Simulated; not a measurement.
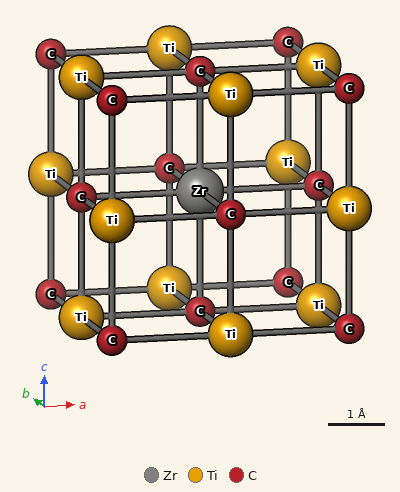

Fig. 1: The input geometry (ball-and-stick view of the cell of the calculation, seen slightly off an axis).

Single-point calculation of ZrTi3C4

- system: ZrTi3C4 (Pm-3m, 8 atoms in the cell)
- method: DFT, PBE, plane waves, PAW, no spin polarisation

The structure was made by a generator, so it may or may not be a known phase.

The program's output:
```
Engine: dft, x86_64-unknown-linux-gnu
Pseudopotentials: kind: paw
Pseudopotential: Zr, paw, valence charge 12, recommended cutoff 420 eV (normal), Zr.paw
Pseudopotential: Ti, paw, valence charge 12, recommended cutoff 420 eV (normal), Ti.paw
Pseudopotential: C, paw, valence charge 4, recommended cutoff 420 eV (normal), C.paw
Functional definition: PBE
  parameter kappa = 0.804
  parameter beta = 0.06672455060314922
  exchange = pbe_x(kappa = kappa, mu = beta*pi^2/3)
  correlation = pbe_c(beta = beta)
Crystal: 8 atoms, lattice volume = 87.811 Å³
Basis set: ecut = 420 eV, 1743 PW (Γ), exchange–correlation on 60×60×60 points (8 copies of the dense FFT grid, shifted against one another)
Bands: 40, of which v1, the nominal top of the filled ones, is band 32 counted from 1 (31 counted from 0)
Symmetry: 48 space group operations
Space group: Pm-3m (ITA 221), of the structure as read, at distance tolerance 4.4e-5 Å
k-points: 35 of 512
Non-local potential: Zr, projectors of the file, l = 0: 3, l = 1: 2, l = 2: 2, l = 3: 2
Non-local potential: Ti, projectors of the file, l = 0: 3, l = 1: 2, l = 2: 3, l = 3: 1
Non-local potential: C, projectors of the file, l = 0: 2, l = 1: 2, l = 2: 1
PAW form: soft (Blöchl's): semilocal exchange-correlation on the pseudo side does not see the compensation charge
PAW one-centre angular grid: Zr, 590 points (default); XC on 64 Gauss nodes
PAW one-centre angular grid: Ti, 590 points (default); XC on 64 Gauss nodes
PAW one-centre angular grid: C, 110 points (default); XC on 64 Gauss nodes
Initial density: superposition of atomic densities (neutral atoms: chi_scale 0, normalization atom), corrected by the library's trained network
Initial wavefunctions: pseudopotential atomic-orbital guess
Functional: x = pbe(κ = 0.804, μ = 0.2195149727645171), c = pbe(β = 0.06672455060314922)
SCF iter   1: F=—  HF=-12692.711664 eV  |F-HF|=—  |Δ(HF+E_count)|=         —  Δρ=5.31e-3  dr2=3.17e-2  ethr=1.77e-3  ⟨swp⟩=4.2  Hψ=5092  notcnv=0
preconditioner: auto → Kerker (q_TF=auto, 2.588 Å⁻¹)  [metal: Δε(μ)=0.105 eV  Ē_g=6.550 eV  σ=0.050 eV  W_gap=0.44  n_scr=26 (ndim 8)  ℏωp=22.4 eV  f_vac=0.000  D(μ)=0.85/eV (n_scr^D=0)]
SCF iter   2: F=—  HF=-12692.706414 eV  |F-HF|=—  |Δ(HF+E_count)|=   5.25e-3  Δρ=2.26e-3  dr2=5.08e-3  ethr=4.96e-5  ⟨swp⟩=2.0  Hψ=2056  notcnv=0  defer=51
SCF iter   3: F=—  HF=-12692.705529 eV  |F-HF|=—  |Δ(HF+E_count)|=   8.85e-4  Δρ=5.46e-4  dr2=2.34e-4  ethr=7.93e-6  ⟨swp⟩=2.0  Hψ=1745  notcnv=0  defer=51
SCF iter   4: F=—  HF=-12692.705513 eV  |F-HF|=—  |Δ(HF+E_count)|=   1.62e-5  Δρ=1.20e-4  dr2=9.22e-6  ethr=3.65e-7  ⟨swp⟩=2.0  Hψ=1775  notcnv=0  defer=51
SCF iter   5: F=—  HF=-12692.705705 eV  |F-HF|=—  |Δ(HF+E_count)|=   1.92e-4  Δρ=2.37e-5  dr2=3.65e-7  ethr=1.44e-8  ⟨swp⟩=2.0  Hψ=2368  notcnv=0  defer=51
SCF iter   6: F=-12692.705705 eV  HF=-12692.705705 eV  |F-HF|=1.17e-9  |Δ(HF+E_count)|=   1.18e-7  Δρ=3.49e-6  dr2=6.86e-9  ethr=1.56e-10  ⟨swp⟩=7.0  Hψ=4939  notcnv=0
SCF 1 converged in 6 iterations: F = -12692.705705 eV  dr2 = 6.86e-9
  greatest PAW one-centre occupation: 0.999 electrons in one spin orbital (limit 2), on the Ti atom at site 3 (counted from 0), in its partial waves of l = 0
SCF converged after 6 iterations
Free energy (F): -12692.705705 eV
Harris-Foulkes:  -12692.705705 eV  (|F-HF|=1.17e-9)
Internal energy: -12692.698585 eV  (E = F + TS)
E sigma→0 (E₀):  -12692.702145 eV
Entropy (-TS):   -0.007120 eV (-0.890 meV/atom)
Fermi energy:    14.563475 eV
--- Per-component energies (eV) ---
  E_band       = -392.805671
  E_kinetic    = 1508.108833
  E_local      = -2973.255377  (includes V_loc(G=0)·N_el)
  E_nonlocal   = 200.706522
  E_hartree    = 1143.162014
  E_xc         = -653.245158
  E_vxc        = -804.450510  (∫ρ·V_xc dr)
  E_paw        = -6487.229818  (= ΣΔE_a)
  E_vpaw       = -610.237160  (= ΣTr[D̂ρ^β])
  E_aug_tail   = 0.000417  (compensation charges beyond the density's cutoff)
  E_ewald      = -5430.946017
  E_smearing   = -0.007120  (= −TS)
  E_closure    = 0.000000  (closes the sum)
  Σ components = -12692.705705   (vs F -12692.705705, Δ=0.00e0)
--- Forces (eV/Å), atoms counted from 1 ---
  atom   1  Zr     0.00000000    -0.00000000     0.00000000
  atom   2  Ti     0.00000000     0.00000000    -0.00000000
  atom   3  Ti     0.00000000    -0.00000000     0.00000000
  atom   4  Ti     0.00000000    -0.00000000     0.00000000
  atom   5  C      0.00000000     0.00000000    -0.00000000
  atom   6  C      0.00000000     0.00000000    -0.00000000
  atom   7  C     -0.00000000    -0.00000000     0.00000000
  atom   8  C      0.00000000     0.00000000    -0.00000000
  max |Σ_I F_I| component: 9.52e-29 eV/Å
--- Stress (GPa, compression-positive) ---
       -0.070677       0.000000       0.000000
        0.000000      -0.070677       0.000000
        0.000000       0.000000      -0.070677
  P = ⅓ Tr σ = -0.0707 GPa (-0.707 kbar)
--- Band table (eV; the first three rows and the last of 35) ---
  k-point 0: bands = ["-42.1668", "-42.1148", "-42.1148", "-32.8816", "-18.5365", "-18.5365", "-18.5365", "-18.3746", "-18.3746", "-18.3746", "-18.3008", "-18.3008", "-18.3008", "-11.1623", "-11.1623", "-11.1623", "2.5346", "4.2919", "4.2919", "4.7156", "11.5069", "11.5069", "11.5069", "12.9437", "12.9437", "12.9437", "14.2539", "14.2539", "14.2539", "14.8770", "14.8770", "14.8770", "15.2775", "15.2775", "15.2775", "15.9773", "15.9773", "15.9773", "16.2614", "16.2614"]
  k-point 1: bands = ["-42.1650", "-42.1166", "-42.1148", "-32.8817", "-18.5312", "-18.5312", "-18.5280", "-18.3762", "-18.3762", "-18.3754", "-18.3102", "-18.3042", "-18.3042", "-11.1714", "-11.1629", "-11.1629", "2.6523", "4.3564", "4.3566", "4.7585", "11.3407", "11.4812", "11.4812", "12.6957", "12.6957", "13.0148", "13.7552", "14.2622", "14.3880", "14.3880", "14.6458", "14.9265", "14.9265", "15.0910", "15.0910", "15.1642", "16.2983", "16.4104", "16.4104", "17.2081"]
  k-point 2: bands = ["-42.1601", "-42.1214", "-42.1148", "-32.8818", "-18.5170", "-18.5170", "-18.5037", "-18.3815", "-18.3815", "-18.3774", "-18.3369", "-18.3124", "-18.3124", "-11.1934", "-11.1645", "-11.1645", "2.9796", "4.4240", "4.5214", "4.9359", "11.0193", "11.4146", "11.4146", "12.3239", "12.3239", "12.8557", "13.1462", "13.2178", "13.2229", "14.3235", "14.3235", "14.5482", "14.5482", "14.8558", "15.7670", "15.7670", "16.3804", "17.0717", "17.0717", "17.2352"]
  k-point 34: bands = ["-42.1320", "-42.1320", "-42.1320", "-32.8808", "-18.6482", "-18.5198", "-18.5198", "-18.5198", "-18.3111", "-18.3111", "-18.2832", "-18.2832", "-18.2832", "-11.1885", "-11.1885", "-11.1885", "5.5847", "6.0079", "6.0079", "6.0079", "8.7579", "8.7579", "8.7579", "9.4122", "11.2924", "11.2924", "11.7722", "11.7722", "11.7722", "11.8219", "11.8219", "11.8219", "17.1882", "17.1882", "17.1882", "17.3114", "17.3114", "17.7207", "17.7207", "17.7207"]
```

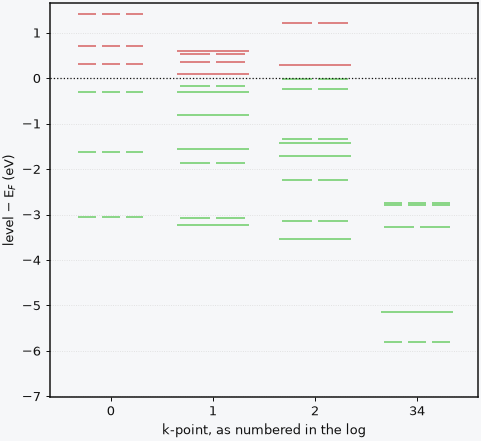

Fig. 2: Kohn–Sham levels near the Fermi level (dotted) at the few k-points that the log prints; levels within 0.02 eV of each other stand side by side. The system is metallic on the full mesh.

The run was set up as follows.

Input:
```yaml
crystal:
  lattice:
    - [4.4447769368, 0.0, 0.0]
    - [0.0, 4.4447769368, 0.0]
    - [0.0, 0.0, 4.4447769368]
  atoms:
    - { symbol: Zr, position: [0.5, 0.5, 0.5] }
    - { symbol: Ti, position: [0.0, 0.0, 0.5] }
    - { symbol: Ti, position: [0.5, 0.0, 0.0] }
    - { symbol: Ti, position: [0.0, 0.5, 0.0] }
    - { symbol: C, position: [0.5, 0.5, 0.0] }
    - { symbol: C, position: [0.0, 0.5, 0.5] }
    - { symbol: C, position: [0.5, 0.0, 0.5] }
    - { symbol: C, position: [0.0, 0.0, 0.0] }
basis:
  ecutwfc: 420
  ecutrho_ratio: 4
kpoints:
  mp_grid: { grid: [8, 8, 8] }
hamiltonian:
  xc: pbe
scf:
  occupations: { method: fermi_dirac, width: 0.05 }
output:
  forces: true
  eigenvalues: true
  stress: true
```

Launched with:
```bash
dft run input.yaml --threads 1 --pin off --max-ram 2560MiB --backend cpu --events-out ev --progress --plain --runs-dir out
```

Summary:

```json
{"quantity": "outcome", "value": "converged"}
{"quantity": "space group (tolerance 0.01 Å)", "value": "Pm-3m (221)"}
{"quantity": "electrons treated", "value": "64"}
{"quantity": "free energy", "value": "−12692.7057 eV"}
{"quantity": "Fermi energy", "value": "14.563 eV"}
{"quantity": "gap on the k-point mesh", "value": "none (metallic)"}
{"quantity": "pressure", "value": "−0.07 GPa"}
{"quantity": "largest force (length of the vector)", "value": "under 0.001 eV/Å"}
{"quantity": "hardware", "value": "1 thread of Intel Xeon (Sapphire Rapids), 32 GiB of memory available, shared host"}
{"quantity": "wall time", "value": "3.5 s"}
{"quantity": "peak memory", "value": "0.47 GiB"}
```

Remarks:

Settings chosen away from the usual ones: basis.ecutrho_ratio set to 4; scf.occupations.width set to 0.05 (from 0.15).
